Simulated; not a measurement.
**SiP₂ (singlet): from Hartree-Fock to the top rungs at a displaced geometry (v1), cc-pVDZ**

Aim: climb from Hartree-Fock through coupled cluster and multireference methods for SiP₂ (singlet) at one geometry and basis, and see what each rung misses.

Method: cc-pVDZ, core rule «outside noble gas», up to 15 orbitals frozen; program: unnamed code, Gaussian basis.

The runs, in order: UHF; CCSD(T) on RHF; CCSD(T) on UHF; BCCD(T) on RHF; CISD; CCSDT(Q) on RHF; CCSDT(Q) on UHF; CASSCF and MRCISD+Q, 10 electrons in 10 orbitals; CASSCF and NEVPT2, 10 electrons in 10 orbitals.

14 further runs of the same task are left out: 9 that didn't finish, 5 set aside as unsound or not needed.

### Step 1. What is computed

The geometry is a PBE0/def2-TZVP stationary point (not a proven minimum) with its atoms shifted at random (size 0.040 Å).

3 atoms, charge 0, spin multiplicity 1.

Atoms are counted from 1 here; the program's logs count them from 0.

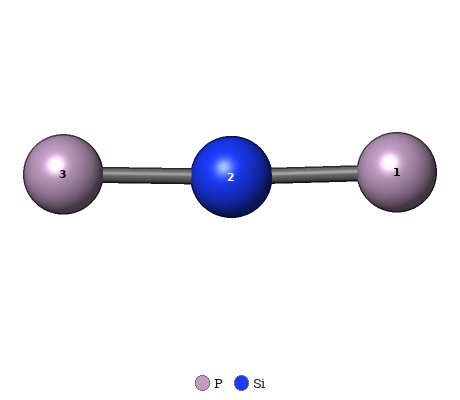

The geometry (phosphorus pink, silicon blue); atoms are numbered from 1 in the order of the file.

In the tables R marks a restricted determinant and U an unrestricted one; 'valence' is the active space of 10 electrons in 10 orbitals; energies count from the table's Hartree-Fock row.

### Step 2. UHF

The input, in.yaml:

```yaml
crystal:
  periodic: [false, false, false]
  atoms:
    - {symbol: P, position_ang: [-0.015433, -0.009008, 2.058940]}
    - {symbol: Si, position_ang: [-0.016266, -0.025151, 0.010487]}
    - {symbol: P, position_ang: [0.031698, 0.034159, -2.069427]}
basis:
  gaussian: {orbitals: cc-pVDZ}
magnetization: {spin_polarized: true, initial_magnetization: 0}
hamiltonian: {xc: hf}
output: {orbitals: {seedname: orbitals}}
```

Launch:

```sh
$ dft run in.yaml --threads 1 --pin off --events-out ev --progress --plain --max-ram 2393MiB
```

Standard output, shortened:

```text
Functional definition: HF
  name "HF"
  cite "Fock, Z. Phys. 61, 126 (1930) doi:10.1007/BF01340294"
  parent pbe
[...]
569 factors; integrals over basis functions are off by at most 7.4e-4 eV
[...]
mean field -26404.01420580 eV, -970.3296247796 hartree, gradient 2.3e-6 eV, S^2 1.357296; 9 other end points of the search recorded, 0 dependent functions left out
reference -26404.01420580 eV, -970.3296247796 hartree; 22, 22 occupied and 32, 32 virtual orbitals, 569 factors
Total energy: -26404.01420580 eV, -970.3296247796 hartree
```

Wall time 21 s (1 thread of Arm Neoverse V1, shared host).

From the report: ⟨S²⟩ of the determinant 1.357 (pure singlet: 0.00). The determinant is far from a pure spin state, so its energy mixes those of several spin states (harmless only where they are near-degenerate, as at dissociation).

The unrestricted solution breaks the spin symmetry, so the restricted determinant is unstable here.

### Step 3. CCSD(T) on RHF

in.yaml, as its differences from that of step 2:

```diff
@@ -8,4 +8,3 @@
   gaussian: {orbitals: cc-pVDZ}
-magnetization: {spin_polarized: true, initial_magnetization: 0}
-hamiltonian: {xc: hf}
-output: {orbitals: {seedname: orbitals}}
+magnetization: {spin_polarized: false}
+correlation: {method: ccsd_t, electrons: outside_noble_gas}
```

Same command.

Standard output, shortened:

```text
Functional definition: HF
  name "HF"
  cite "Fock, Z. Phys. 61, 126 (1930) doi:10.1007/BF01340294"
  parent pbe
[...]
569 factors; integrals over basis functions are off by at most 7.4e-4 eV
[...]
mean field -26402.64090575 eV, -970.2791569336 hartree, gradient 4.5e-6 eV, S^2 0.000000; 7 other end points of the search recorded, 0 dependent functions left out; unrestricted orbitals would lower it
[...]
determinant -26402.64090575 eV, -970.2791569336 hartree, with singles and doubles -26411.89349764 eV, -970.6191834138 hartree
determinant -26402.63939216 eV, -970.2791013100 hartree, with singles and doubles -26411.89261217 eV, -970.6191508735 hartree
determinant -26402.64090575 eV, -970.2791569336 hartree, with singles and doubles -26411.89628321 eV, -970.6192857817 hartree
determinant -26402.63939216 eV, -970.2791013100 hartree, with singles and doubles -26411.89538520 eV, -970.6192527802 hartree
unrestricted determinant -26404.01415664 eV, -970.3296229728 hartree, S^2 1.3578
15 core orbitals not correlated: weight in the atoms' cores, before any rotation towards them, 1.000 or more for the frozen orbitals, at most 0.000 for the correlated occupied ones
reference -26402.64090575 eV, -970.2791569336 hartree; 7, 7 occupied and 32, 32 virtual orbitals, 569 factors
second order -8.33088720 eV of doubles, -0.00000000 eV of singles
cycle   1  -9.25537620 eV  change    1.3e-6 eV  update   4.1e-6
perturbative correction -0.71039414 eV, -0.0261065030 hartree
Total energy: -26412.60667608 eV, -970.6453922382 hartree
```

Wall time 6.5 s (1 thread of Arm Neoverse V1, shared host).

From the report: correlation -9.9658 eV; T1 0.043; largest double amplitude 0.20.

### Step 4. CCSD(T) on UHF

in.yaml, as its differences from that of step 3:

```diff
@@ -8,3 +8,3 @@
   gaussian: {orbitals: cc-pVDZ}
-magnetization: {spin_polarized: false}
+magnetization: {spin_polarized: true, initial_magnetization: 0}
 correlation: {method: ccsd_t, electrons: outside_noble_gas}
```

Launched as before.

Standard output, shortened:

```text
Functional definition: HF
  name "HF"
  cite "Fock, Z. Phys. 61, 126 (1930) doi:10.1007/BF01340294"
  parent pbe
[...]
569 factors; integrals over basis functions are off by at most 7.4e-4 eV
[...]
mean field -26404.01420580 eV, -970.3296247796 hartree, gradient 2.3e-10 eV, S^2 1.357296; 34 other end points of the search recorded, 0 dependent functions left out
determinant -26404.01420580 eV, -970.3296247796 hartree, with singles and doubles -26412.49349801 eV, -970.6412330207 hartree
determinant -26404.01399615 eV, -970.3296170751 hartree, with singles and doubles -26412.49367774 eV, -970.6412396256 hartree
determinant -26404.00669425 eV, -970.3293487353 hartree, with singles and doubles -26412.51299368 eV, -970.6419494733 hartree
determinant -26403.57443396 eV, -970.3134634625 hartree, with singles and doubles -26411.90800505 eV, -970.6197165512 hartree
[...]
determinant -26404.01399615 eV, -970.3296170751 hartree, with singles and doubles -26412.51428012 eV, -970.6419967492 hartree
determinant -26404.00669425 eV, -970.3293487353 hartree, with singles and doubles -26412.52355121 eV, -970.6423374554 hartree
[...]
15 core orbitals not correlated: weight in the atoms' cores, before any rotation towards them, 1.000 or more for the frozen orbitals, at most 0.000 for the correlated occupied ones
reference -26404.00669406 eV, -970.3293487282 hartree; 7, 7 occupied and 32, 32 virtual orbitals, 569 factors
second order -7.05658691 eV of doubles, -0.00000000 eV of singles
cycle   1  -8.51685746 eV  change   -5.1e-7 eV  update   5.4e-4
[...]
cycle   5  -8.51685238 eV  change    1.4e-6 eV  update   1.3e-5
perturbative correction -0.60239035 eV, -0.0221374370 hartree
WARN: the results are in doubt because among natural orbitals full CI differs from the method by +0.553 eV
Total energy: -26413.12593679 eV, -970.6644747171 hartree
In doubt: among natural orbitals full CI differs from the method by +0.553 eV
```

Run time: 1.8 min. Hardware: 1 thread of Arm Neoverse V1, shared host.

From the report: ⟨S²⟩ of the determinant 1.485 (pure singlet: 0.00); correlation -9.1192 eV; T1 0.061; largest double amplitude 0.12. The determinant is far from a pure spin state, so its energy mixes those of several spin states (harmless only where they are near-degenerate, as at dissociation). Mind the lines of doubt at the end of the log.

### Step 5. BCCD(T) on RHF

in.yaml, as its differences from that of step 4:

```diff
@@ -8,3 +8,3 @@
   gaussian: {orbitals: cc-pVDZ}
-magnetization: {spin_polarized: true, initial_magnetization: 0}
-correlation: {method: ccsd_t, electrons: outside_noble_gas}
+magnetization: {spin_polarized: false}
+correlation: {method: bccd_t, electrons: outside_noble_gas}
```

The command is unchanged.

Standard output, shortened:

```text
Functional definition: HF
  name "HF"
  cite "Fock, Z. Phys. 61, 126 (1930) doi:10.1007/BF01340294"
  parent pbe
[...]
569 factors; integrals over basis functions are off by at most 7.4e-4 eV
[...]
mean field -26402.64090575 eV, -970.2791569336 hartree, gradient 4.5e-6 eV, S^2 0.000000; 7 other end points of the search recorded, 0 dependent functions left out; unrestricted orbitals would lower it
[...]
determinant -26402.64090575 eV, -970.2791569336 hartree, with singles and doubles -26411.89349764 eV, -970.6191834138 hartree
determinant -26402.63939216 eV, -970.2791013100 hartree, with singles and doubles -26411.89261217 eV, -970.6191508735 hartree
determinant -26402.64090575 eV, -970.2791569336 hartree, with singles and doubles -26411.89628321 eV, -970.6192857817 hartree
determinant -26402.63939216 eV, -970.2791013100 hartree, with singles and doubles -26411.89538520 eV, -970.6192527802 hartree
unrestricted determinant -26404.01415664 eV, -970.3296229728 hartree, S^2 1.3578
15 core orbitals not correlated: weight in the atoms' cores, before any rotation towards them, 1.000 or more for the frozen orbitals, at most 0.000 for the correlated occupied ones
reference -26402.64090575 eV, -970.2791569336 hartree; 7, 7 occupied and 32, 32 virtual orbitals, 569 factors
second order -8.33088720 eV of doubles, -0.00000000 eV of singles
cycle   1  -9.13744650 eV  change    1.2e-1 eV  update   2.6e-2
[...]
cycle  11  -9.18271380 eV  change   -8.7e-6 eV  update   1.5e-5
perturbative correction -0.78434920 eV, -0.0288243015 hartree
WARN: the results are in doubt because among natural orbitals full CI differs from the method by -0.103 eV
Total energy: -26412.60796875 eV, -970.6454397429 hartree
In doubt: among natural orbitals full CI differs from the method by -0.103 eV
```

Run time: 6.5 s. Hardware: 1 thread of Arm Neoverse V1, shared host.

From the report: correlation -9.9671 eV; largest double amplitude 0.20. The program marks this result as in doubt; its last lines say why.

### Step 6. CISD

in.yaml, as its differences from that of step 5:

```diff
@@ -8,3 +8,2 @@
   gaussian: {orbitals: cc-pVDZ}
-magnetization: {spin_polarized: false}
-correlation: {method: bccd_t, electrons: outside_noble_gas}
+correlation: {active_space: {ras: {orbitals: [7, 0, 32], electrons: 14, max_holes: 2, max_particles: 2}, fixed_orbitals: true}}
```

The command is unchanged.

Standard output:

```text
Functional definition: HF
  name "HF"
  cite "Fock, Z. Phys. 61, 126 (1930) doi:10.1007/BF01340294"
  parent pbe
  exchange = exact_x
  correlation = 0
569 factors; integrals over basis functions are off by at most 7.4e-4 eV
mean field evaluation 1: about -26401.4802 eV, gradient 9.2e0 eV
mean field evaluation 2: about -26401.7414 eV, gradient 1.0e1 eV
mean field evaluation 4: about -26402.5568 eV, gradient 2.5e0 eV
mean field evaluation 8: about -26402.6406 eV, gradient 1.3e-1 eV
mean field evaluation 16: about -26401.1890 eV, gradient 9.3e0 eV
mean field evaluation 32: about -26402.6394 eV, gradient 6.6e-3 eV
mean field evaluation 64: about -26402.6409 eV, gradient 1.4e-4 eV
mean field evaluation 96: about -26402.6392 eV, gradient 1.8e-1 eV
mean field -26402.64090575 eV, -970.2791569336 hartree, gradient 4.5e-6 eV, S^2 0.000000; 6 other end points of the search recorded, 0 dependent functions left out
reference -26402.64090575 eV, -970.2791569336 hartree; 22, 22 occupied and 32, 32 virtual orbitals, 569 factors
state -26410.52442216 eV, -970.5688708179 hartree
Total energy: -26410.52442216 eV, -970.5688708179 hartree
```

It took 3.6 s on 1 thread of Arm Neoverse V1, shared host.

From the report: 36,469 determinants.

### Step 7. CCSDT(Q) on RHF

in.yaml, as its differences from that of step 6:

```diff
@@ -8,2 +8,3 @@
   gaussian: {orbitals: cc-pVDZ}
-correlation: {active_space: {ras: {orbitals: [7, 0, 32], electrons: 14, max_holes: 2, max_particles: 2}, fixed_orbitals: true}}
+magnetization: {spin_polarized: false}
+correlation: {method: ccsdt_q, electrons: outside_noble_gas}
```

Same command.

Standard output, shortened:

```text
Functional definition: HF
  name "HF"
  cite "Fock, Z. Phys. 61, 126 (1930) doi:10.1007/BF01340294"
  parent pbe
[...]
996 factors; integrals over basis functions are off by at most 1.5e-7 eV
[...]
mean field -26402.64096394 eV, -970.2791590719 hartree, gradient 4.5e-6 eV, S^2 0.000000; 7 other end points of the search recorded, 0 dependent functions left out; unrestricted orbitals would lower it
[...]
determinant -26402.64096394 eV, -970.2791590719 hartree, with singles and doubles -26411.89356061 eV, -970.6191857278 hartree
determinant -26402.63945036 eV, -970.2791034490 hartree, with singles and doubles -26411.89267511 eV, -970.6191531865 hartree
determinant -26402.64096394 eV, -970.2791590719 hartree, with singles and doubles -26411.89634501 eV, -970.6192880526 hartree
determinant -26402.63945036 eV, -970.2791034490 hartree, with singles and doubles -26411.89544800 eV, -970.6192550882 hartree
[...]
unrestricted determinant -26404.01421073 eV, -970.3296249606 hartree, S^2 1.3575
15 core orbitals not correlated: weight in the atoms' cores, before any rotation towards them, 1.000 or more for the frozen orbitals, at most 0.000 for the correlated occupied ones
reference -26402.64096394 eV, -970.2791590719 hartree; 7, 7 occupied and 32, 32 virtual orbitals, 996 factors
second order -8.33090983 eV of doubles, -0.00000000 eV of singles
cycle   1  -8.60880087 eV  change   -2.8e-1 eV  update   1.9e-1
[...]
cycle  36  -10.06058598 eV  change   -3.4e-7 eV  update   3.5e-7
perturbative correction -0.19767863 eV, -0.0072645558 hartree
Total energy: -26412.89922856 eV, -970.6561433433 hartree
```

Wall time 28 s (1 thread of Arm Neoverse V1, shared host); peak memory 0.25 GiB.

From the report: correlation -10.2583 eV; T1 0.048; largest double amplitude 0.48.

(Continued in part 2 of 2.)
